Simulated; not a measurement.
**C$_{13}$H$_{14}$Hf: geometry relaxation (part 1 of 2)**

- system: C$_{13}$H$_{14}$Hf (Hf(C7H7)(C5H4Me))
- method: RKS PBE-D4/def2-SVP

The geometry: GFN2-xTB start. Figures and captions count atoms from 1; the log counts them from 0 in places.

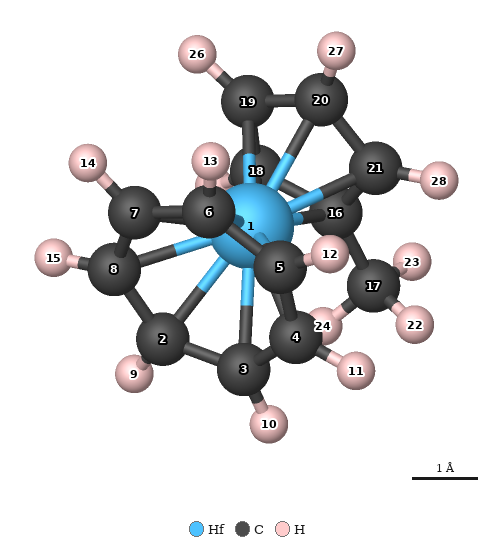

Fig. 1: The structure as given in the input (ball-and-stick view, seen at a tilt; atoms are numbered from 1 in the order of the input). Sticks mark near contacts. Bond lengths as drawn: C–C 1.41 to 1.50 Å, C–H 1.08 to 1.09 Å and C–Hf 2.25 to 2.29 Å.

**Input**
```yaml
crystal:
  periodic: [false, false, false]
  atoms:
    - {symbol: Hf, position_ang: [0.040130, 0.343380, 0.156850]}
    - {symbol: C, position_ang: [-1.361680, -0.527920, 1.683700]}
    - {symbol: C, position_ang: [-0.178600, -1.304970, 1.669900]}
    - {symbol: C, position_ang: [1.166350, -0.863600, 1.684890]}
    - {symbol: C, position_ang: [1.659580, 0.462660, 1.717080]}
    - {symbol: C, position_ang: [0.931000, 1.675130, 1.737350]}
    - {symbol: C, position_ang: [-0.472260, 1.861520, 1.736510]}
    - {symbol: C, position_ang: [-1.491890, 0.881100, 1.715480]}
    - {symbol: H, position_ang: [-2.291800, -1.086200, 1.664920]}
    - {symbol: H, position_ang: [-0.321300, -2.380000, 1.642540]}
    - {symbol: H, position_ang: [1.918570, -1.645250, 1.666250]}
    - {symbol: H, position_ang: [2.739860, 0.562630, 1.716650]}
    - {symbol: H, position_ang: [1.526250, 2.582090, 1.749900]}
    - {symbol: H, position_ang: [-0.810170, 2.892190, 1.748210]}
    - {symbol: H, position_ang: [-2.508570, 1.259380, 1.713510]}
    - {symbol: C, position_ang: [-0.098160, -0.826310, -1.786800]}
    - {symbol: C, position_ang: [-0.276480, -2.308830, -1.889680]}
    - {symbol: C, position_ang: [-1.134850, 0.144600, -1.781550]}
    - {symbol: C, position_ang: [-0.538730, 1.431260, -1.769880]}
    - {symbol: C, position_ang: [0.866610, 1.261800, -1.768630]}
    - {symbol: C, position_ang: [1.139800, -0.129630, -1.779030]}
    - {symbol: H, position_ang: [0.549210, -2.831650, -1.408970]}
    - {symbol: H, position_ang: [-0.302060, -2.612230, -2.938640]}
    - {symbol: H, position_ang: [-1.212810, -2.618140, -1.427440]}
    - {symbol: H, position_ang: [-2.190620, -0.063390, -1.875830]}
    - {symbol: H, position_ang: [-1.062120, 2.371910, -1.854060]}
    - {symbol: H, position_ang: [1.598840, 2.051220, -1.850790]}
    - {symbol: H, position_ang: [2.115890, -0.582750, -1.872430]}
basis:
  gaussian: {orbitals: def2-SVP}
hamiltonian: {xc: pbe, dispersion: d4}
scf: {lower_state_search: "off"}
output: {orbitals: {seedname: orbitals}}
relax: {f_tol: 0.03, max_steps: 70}
```

Machine: 4 threads of Arm Neoverse V1, 23 GiB of memory available, shared host.

Command:
```bash
dft run in.yaml --threads 4 --pin off --events-out ev --progress --plain --max-ram 6963MiB
```

**What the program printed**
```
Functional definition: PBE
  name "PBE"
  cite "Perdew, Burke & Ernzerhof, Phys. Rev. Lett. 77, 3865 (1996) doi:10.1103/PhysRevLett.77.3865"
  parent pbe
  parameter kappa = 0.804
  parameter beta = 0.06672455060314922
  exchange = pbe_x(kappa = kappa, mu = beta*pi^2/3)
  correlation = pbe_c(beta = beta)
these checks for a lower state are left out or cut short: stability, starts, cluster_reference, orbital_swaps, neighbouring_geometries, increment
3180 factors; their error is unknown
mean field evaluation 1: about -14957.1592 eV, gradient 1.1e2 eV
mean field evaluation 2: about -14889.6154 eV, gradient 1.9e2 eV
mean field evaluation 4: about -14987.0503 eV, gradient 2.7e1 eV
mean field evaluation 8: about -14989.0027 eV, gradient 4.7e-1 eV
mean field evaluation 16: about -14988.7937 eV, gradient 5.1e-3 eV
mean field -14988.79374292 eV, -550.8280102832 hartree, gradient 7.8e-6 eV, S^2 0.000000; 0 other end points of the search recorded, 0 dependent functions left out
the calculation of the forces begins
reference -14988.79381650 eV, -550.8280129870 hartree; 52, 52 occupied and 232, 232 virtual orbitals, 3180 factors
relax step   1: F+E_penalty+E_count = -14989.76623497 eV  Δ(F+E_penalty+E_count) = +0.000e0 eV  max|allowed force component| = 2.152e0 eV/Å  Δτ_max = 0.0000 Å  (25 SCF iters, accepted)
these checks for a lower state are left out or cut short: stability, starts, cluster_reference, orbital_swaps, neighbouring_geometries, increment
3180 factors; their error is unknown
mean field evaluation 32: about -14990.1478 eV, gradient 1.1e-1 eV
mean field -14989.94049532 eV, -550.8701526562 hartree, gradient 3.2e-6 eV, S^2 0.000000; 0 other end points of the search recorded, 0 dependent functions left out
the calculation of the forces begins
reference -14989.94057067 eV, -550.8701554256 hartree; 52, 52 occupied and 232, 232 virtual orbitals, 3180 factors
relax step   2: F+E_penalty+E_count = -14990.84988637 eV  Δ(F+E_penalty+E_count) = -1.084e0 eV  max|allowed force component| = 4.327e-1 eV/Å  Δτ_max = 0.1867 Å  (26 SCF iters, accepted)
these checks for a lower state are left out or cut short: stability, starts, cluster_reference, orbital_swaps, neighbouring_geometries, increment
3180 factors; their error is unknown
mean field -14989.96601027 eV, -550.8710903134 hartree, gradient 3.0e-6 eV, S^2 0.000000; 0 other end points of the search recorded, 0 dependent functions left out
the calculation of the forces begins
reference -14989.96608585 eV, -550.8710930909 hartree; 52, 52 occupied and 232, 232 virtual orbitals, 3180 factors
relax step   3: F+E_penalty+E_count = -14990.86983995 eV  Δ(F+E_penalty+E_count) = -1.995e-2 eV  max|allowed force component| = 9.082e-2 eV/Å  Δτ_max = 0.0406 Å  (22 SCF iters, accepted)
these checks for a lower state are left out or cut short: stability, starts, cluster_reference, orbital_swaps, neighbouring_geometries, increment
3180 factors; their error is unknown
mean field -14989.96640126 eV, -550.8711046821 hartree, gradient 3.1e-6 eV, S^2 0.000000; 0 other end points of the search recorded, 0 dependent functions left out
the calculation of the forces begins
reference -14989.96647675 eV, -550.8711074564 hartree; 52, 52 occupied and 232, 232 virtual orbitals, 3180 factors
relax step   4: F+E_penalty+E_count = -14990.87072245 eV  Δ(F+E_penalty+E_count) = -8.825e-4 eV  max|allowed force component| = 3.601e-2 eV/Å  Δτ_max = 0.0192 Å  (22 SCF iters, accepted)
these checks for a lower state are left out or cut short: stability, starts, cluster_reference, orbital_swaps, neighbouring_geometries, increment
3180 factors; their error is unknown
mean field -14989.96614320 eV, -550.8710951986 hartree, gradient 1.4e-6 eV, S^2 0.000000; 0 other end points of the search recorded, 0 dependent functions left out
the calculation of the forces begins
reference -14989.96621871 eV, -550.8710979735 hartree; 52, 52 occupied and 232, 232 virtual orbitals, 3180 factors
relax step   5: F+E_penalty+E_count = -14990.87164739 eV  Δ(F+E_penalty+E_count) = -9.249e-4 eV  max|allowed force component| = 2.403e-2 eV/Å  Δτ_max = 0.0439 Å  (23 SCF iters, accepted)
these checks for a lower state are left out or cut short: stability, starts, cluster_reference, orbital_swaps, neighbouring_geometries, increment
3180 factors; their error is unknown
mean field evaluation 64: about -14989.9654 eV, gradient 9.7e-7 eV
mean field -14989.96544020 eV, -550.8710693638 hartree, gradient 1.3e-6 eV, S^2 0.000000; 0 other end points of the search recorded, 0 dependent functions left out
the calculation of the forces begins
reference -14989.96551568 eV, -550.8710721377 hartree; 52, 52 occupied and 232, 232 virtual orbitals, 3180 factors
relax step   6: F+E_penalty+E_count = -14990.87233458 eV  Δ(F+E_penalty+E_count) = -6.872e-4 eV  max|allowed force component| = 2.617e-2 eV/Å  Δτ_max = 0.0444 Å  (23 SCF iters, accepted)
these checks for a lower state are left out or cut short: stability, starts, cluster_reference, orbital_swaps, neighbouring_geometries, increment
3180 factors; their error is unknown
mean field -14989.96405719 eV, -550.8710185392 hartree, gradient 1.2e-6 eV, S^2 0.000000; 0 other end points of the search recorded, 0 dependent functions left out
the calculation of the forces begins
reference -14989.96413263 eV, -550.8710213114 hartree; 52, 52 occupied and 232, 232 virtual orbitals, 3180 factors
relax step   7: F+E_penalty+E_count = -14990.87266432 eV  Δ(F+E_penalty+E_count) = -3.297e-4 eV  max|allowed force component| = 2.061e-2 eV/Å  Δτ_max = 0.0468 Å  (23 SCF iters, accepted)
```

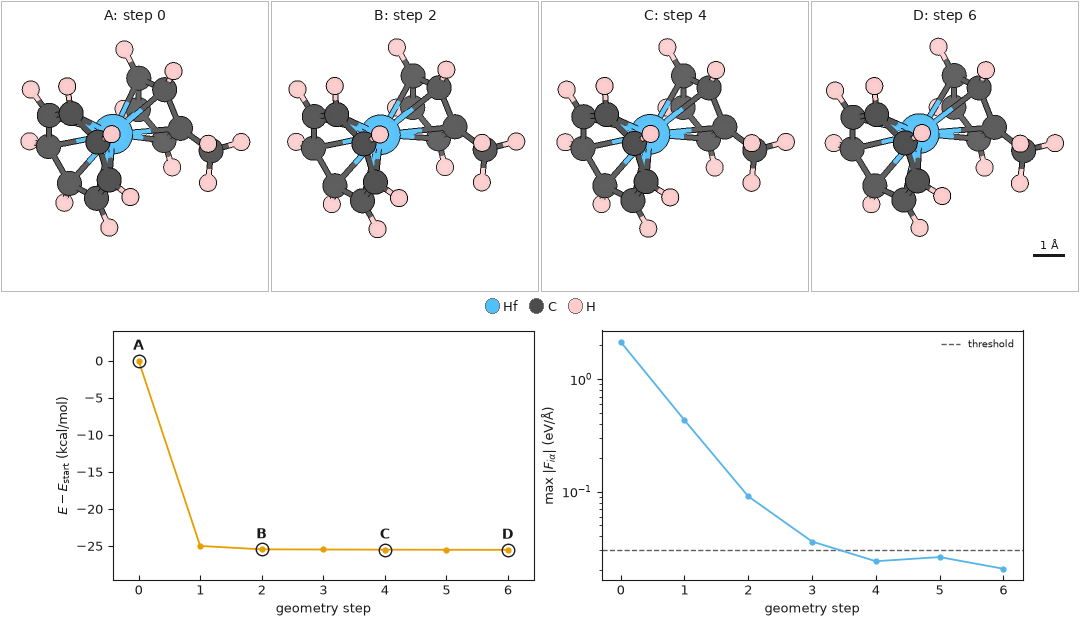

Fig. 2: Frames of the relaxation (ball-and-stick view, seen at a tilt) above the curves, on which the letters mark them (the first geometry is step 0 here and step 1 in the log).

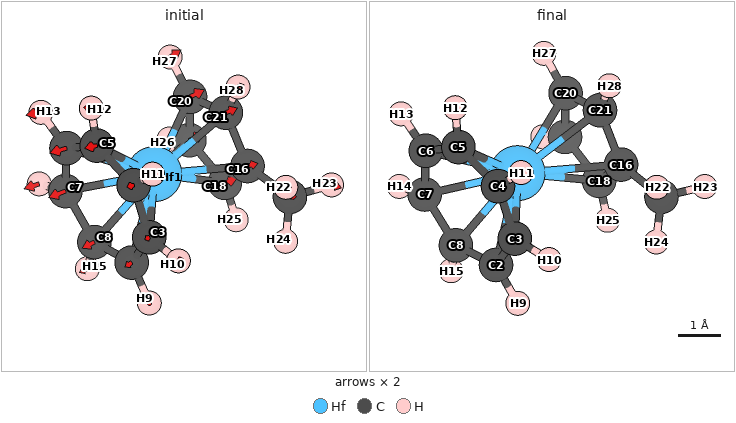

Fig. 3: Before (left) and after (right) the relaxation, at one scale (ball-and-stick view, seen at a tilt). The red arrows give the displacements, magnified 2 times. Over 6 geometry steps the energy falls by 25.5 kcal/mol. Largest force component: 2.2 eV/Å at the start, 0.021 eV/Å at the end. The largest moves after the best rigid fit, 0.24 Å, are those of C6 and C7. Largest moves by element: C 0.24 Å, H 0.21 Å, Hf 0.12 Å. Distances before and after: Hf1–C16 2.273 → 2.521 Å, Hf1–C18 2.275 → 2.504 Å, Hf1–C19 2.287 → 2.496 Å, Hf1–C5 2.252 → 2.337 Å. Among the angles that change: Hf1–C20–H27 127.0° → 119.2°, Hf1–C18–H25 126.6° → 119.6°, Hf1–C4–H11 136.2° → 130.0°. (Atoms are counted from 1 in the order of the input.)

```
Total energy: -14990.87273975 eV, -550.9044120075 hartree
Atom 0 at     0.052490     0.439730     0.225804 Å, force    -0.000614    -0.004242     0.007770 eV/Å
Atom 1 at    -1.384385    -0.515937     1.790259 Å, force     0.002159     0.001297    -0.002542 eV/Å
Atom 2 at    -0.179572    -1.305373     1.743749 Å, force     0.000063     0.001080     0.001223 eV/Å
Atom 3 at     1.189483    -0.857945     1.790448 Å, force    -0.001484     0.001940    -0.002489 eV/Å
Atom 4 at     1.691400     0.488478     1.890992 Å, force    -0.000857     0.000826    -0.002619 eV/Å
Atom 5 at     0.948694     1.720343     1.970192 Å, force     0.008363    -0.001146    -0.001503 eV/Å
Atom 6 at    -0.478698     1.909952     1.970228 Å, force    -0.008283     0.000851    -0.001619 eV/Å
Atom 7 at    -1.517289     0.914763     1.891084 Å, force     0.001102     0.000787    -0.002634 eV/Å
Atom 8 at    -2.321921    -1.071729     1.642031 Å, force    -0.000124     0.005106     0.000558 eV/Å
Atom 9 at    -0.322460    -2.380869     1.561810 Å, force     0.001227     0.009356     0.000471 eV/Å
Atom 10 at     1.949398    -1.639228     1.642092 Å, force     0.001324     0.004904     0.000653 eV/Å
Atom 11 at     2.782956     0.596393     1.810922 Å, force     0.000591    -0.002103     0.000195 eV/Å
Atom 12 at     1.550724     2.640765     1.945797 Å, force    -0.004292    -0.008984    -0.000133 eV/Å
Atom 13 at    -0.819528     2.955640     1.945740 Å, force     0.001851    -0.009860    -0.000180 eV/Å
Atom 14 at    -2.542790     1.304009     1.811113 Å, force    -0.001200    -0.002037     0.000148 eV/Å
Atom 15 at    -0.102544    -0.869144    -1.923448 Å, force     0.001033     0.015377    -0.008286 eV/Å
Atom 16 at    -0.282200    -2.360384    -1.958466 Å, force    -0.002361    -0.016405    -0.020607 eV/Å
Atom 17 at    -1.145603     0.115585    -1.948791 Å, force     0.004551    -0.000715     0.007062 eV/Å
Atom 18 at    -0.547521     1.416142    -1.991809 Å, force    -0.010550     0.000309    -0.001570 eV/Å
Atom 19 at     0.872319     1.245166    -1.990166 Å, force     0.010483    -0.002438    -0.000775 eV/Å
Atom 20 at     1.144511    -0.160176    -1.946009 Å, force    -0.004122     0.001328     0.006626 eV/Å
Atom 21 at     0.555077    -2.885889    -1.458662 Å, force     0.002483     0.004012     0.003998 eV/Å
Atom 22 at    -0.323480    -2.726144    -3.007518 Å, force    -0.000158    -0.001983     0.008870 eV/Å
Atom 23 at    -1.223066    -2.671467    -1.463455 Å, force    -0.000605     0.004811     0.003674 eV/Å
Atom 24 at    -2.222430    -0.099143    -1.948541 Å, force    -0.003145     0.001820     0.001686 eV/Å
Atom 25 at    -1.083999     2.373181    -2.027660 Å, force     0.000569    -0.002297     0.000168 eV/Å
Atom 26 at     1.620748     2.047470    -2.024479 Å, force    -0.001151    -0.002010     0.000238 eV/Å
Atom 27 at     2.139674    -0.624189    -1.943248 Å, force     0.003144     0.000416     0.001615 eV/Å
Dipole moment:    -0.006085    -0.053820    -0.452020 e Å
Checks for a lower state left out: stability, starts, cluster_reference, orbital_swaps, neighbouring_geometries, increment
```

**Trajectory as extended XYZ (Å, eV, eV/Å), 7 frames, from step=1 to step=7**
```
28
Properties=species:S:1:pos:R:3:forces:R:3 step=1 energy=-14989.76623
Hf    0.0401    0.3434    0.1568    0.0505   0.2642   2.1520
C    -1.3617   -0.5279    1.6837   -0.7423  -0.4296   0.6522
C    -0.1786   -1.3050    1.6699   -0.1072  -0.8608   0.6176
C     1.1663   -0.8636    1.6849    0.5908  -0.6064   0.6496
C     1.6596    0.4627    1.7171    0.8476   0.0243   0.6566
C     0.9310    1.6751    1.7373    0.4547   0.7010   0.6479
C    -0.4723    1.8615    1.7365   -0.2563   0.7885   0.6521
C    -1.4919    0.8811    1.7155   -0.8172   0.2471   0.6648
H    -2.2918   -1.0862    1.6649   -0.4379  -0.2576  -0.1406
H    -0.3213   -2.3800    1.6425   -0.0673  -0.5049  -0.1515
H     1.9186   -1.6453    1.6663    0.3559  -0.3632  -0.1405
H     2.7399    0.5626    1.7167    0.5091   0.0489  -0.1360
H     1.5263    2.5821    1.7499    0.2819   0.4254  -0.1202
H    -0.8102    2.8922    1.7482   -0.1633   0.4915  -0.1203
H    -2.5086    1.2594    1.7135   -0.4827   0.1813  -0.1343
C    -0.0982   -0.8263   -1.7868   -0.1238  -1.0728  -1.3118
C    -0.2765   -2.3088   -1.8897    0.0635   0.5160   0.0427
C    -1.1348    0.1446   -1.7815   -0.4452  -0.0775  -1.2877
C    -0.5387    1.4313   -1.7699   -0.2877   0.5165  -1.2485
C     0.8666    1.2618   -1.7686    0.4050   0.4333  -1.2410
C     1.1398   -0.1296   -1.7790    0.4103  -0.1831  -1.2840
H     0.5492   -2.8316   -1.4090    0.4059  -0.3808   0.2850
H    -0.3021   -2.6122   -2.9386   -0.0217  -0.2231  -0.5977
H    -1.2128   -2.6181   -1.4274   -0.4911  -0.2718   0.2768
H    -2.1906   -0.0634   -1.8758   -0.6103  -0.1337   0.1563
H    -1.0621    2.3719   -1.8541   -0.3016   0.5463   0.1502
H     1.5988    2.0512   -1.8508    0.4195   0.4556   0.1501
H     2.1159   -0.5827   -1.8724    0.5611  -0.2746   0.1600
```

The PBE-D4/def2-SVP relaxation behind this (28 atoms in its input) took 49 s of wall time on 4 threads of Arm Neoverse V1. The machine was shared, so the time is rough. The program was a development build.
